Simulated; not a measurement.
# SiN+ (triplet): trial inputs and their diagnosis

2 inputs are run for SiN+ (triplet) as typed; the log has to tell whether the result can be used and what must change.

Program: an electronic-structure code, Gaussian basis. Level of theory: the settings change from run to run. These are calculated values, not measurements.

10 further runs of the same task are left out: 4 for a known fault of the program, 2 that didn't finish, 4 set aside as unsound or not needed.

### Step 1. The geometry

The geometry is a PBE0/def2-TZVP stationary point (not a proven minimum) of the parent state, kept for this charge and spin.

2 atoms, charge 1, spin multiplicity 3.

Atoms are counted from 1 here; the program's logs count them from 0.

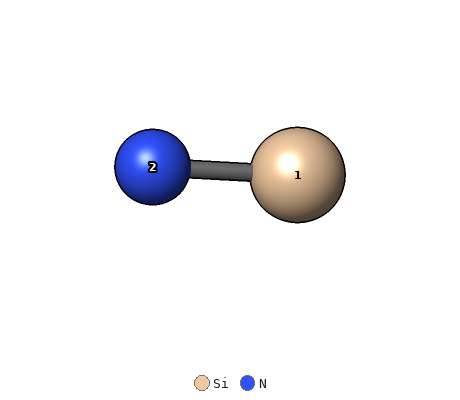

The geometry (silicon light orange, nitrogen blue); atoms are numbered from 1 in the order of the file.

### Step 2. Attempt 1

File in.yaml:

```yaml
crystal:
  periodic: [false, false, false]
  atoms:
    - {symbol: Si, position_ang: [0.000000, 0.000000, 0.000000]}
    - {symbol: N, position_ang: [0.000000, 0.000000, 1.557600]}
basis:
  gaussian: {orbitals: 6-31G}
total_charge: 1
correlation: {method: sc_nevpt2, electrons: all, active_space: {window: {electrons: 4, orbitals: 4}}}
scf: {omitted_lower_state_checks: [cluster_reference]}
magnetization: {spin_polarized: true, initial_magnetization: 2}
```

On the command line:

```sh
$ dft run in.yaml --threads 1 --pin off --events-out ev --progress --plain --max-ram 2393MiB
```

The log of the run:

```text
Error: invalid value for `correlation.active_space`: it starts from restricted Hartree–Fock orbitals; set hamiltonian.xc: hf without magnetization.spin_polarized
```

Run time: 0.03 s. Hardware: 1 thread of Arm Neoverse V1, shared host.

**Diagnosis.** The run was refused. An active space is asked on unrestricted orbitals. To mend it, drop spin_polarized: true.

### Step 3. Attempt 2

File in.yaml:

```yaml
crystal:
  periodic: [false, false, false]
  atoms:
    - {symbol: Si, position_ang: [0.000000, 0.000000, 0.000000]}
    - {symbol: N, position_ang: [0.000000, 0.000000, 1.557600]}
basis:
  gaussian: {orbitals: STO-3G}
total_charge: 1
magnetization: {spin_polarized: false, initial_magnetization: 2}
correlation: {method: sc_nevpt2, electrons: outside_noble_gas, active_space: {window: {electrons: 40, orbitals: 30}}}
```

Same command.

The log of the run:

```text
Functional definition: HF
  name "HF"
  cite "Fock, Z. Phys. 61, 126 (1930) doi:10.1007/BF01340294"
  parent pbe
  exchange = exact_x
  correlation = 0
158 factors; integrals over basis functions are off by at most 3.4e-5 eV
mean field evaluation 1: about -9216.9412 eV, gradient 3.1e1 eV
mean field evaluation 2: about -9216.9529 eV, gradient 3.1e1 eV
mean field evaluation 4: about -9223.5278 eV, gradient 7.7e0 eV
mean field evaluation 8: about -9224.8047 eV, gradient 1.8e0 eV
mean field evaluation 16: about -9224.8811 eV, gradient 2.6e-6 eV
mean field evaluation 32: about -9224.8811 eV, gradient 3.5e-2 eV
mean field evaluation 64: about -9224.8753 eV, gradient 2.3e-1 eV
mean field evaluation 96: about -9224.8452 eV, gradient 1.6e0 eV
mean field -9224.88114290 eV, -339.0081291527 hartree, gradient 8.7e-6 eV, S^2 2.000000; 9 other end points of the search recorded, 0 dependent functions left out
reference -9224.88114290 eV, -339.0081291527 hartree; 11, 9 occupied and 3, 5 virtual orbitals, 158 factors
Error: 40 electrons in 30 orbitals form no window around the highest filled level of the reference
```

Wall time 0.18 s (1 thread of Arm Neoverse V1, shared host).

**Diagnosis.** The run stopped with an error. The active window can't be built from these electrons and orbitals. Fix: choose counts that fit the spin, the electrons and the basis.

### Step 4. Summary

| attempt | level | ended | cause | time |
| --- | --- | --- | --- | --- |
| 1 | NEVPT2(4,4)/6-31G | refused | an active space is asked on unrestricted orbitals | 0.03 s |
| 2 | NEVPT2(40,30)/STO-3G | stopped by an error | the active window can't be built from these electrons and orbitals | 0.18 s |

1 refused, 1 stopped by an error.
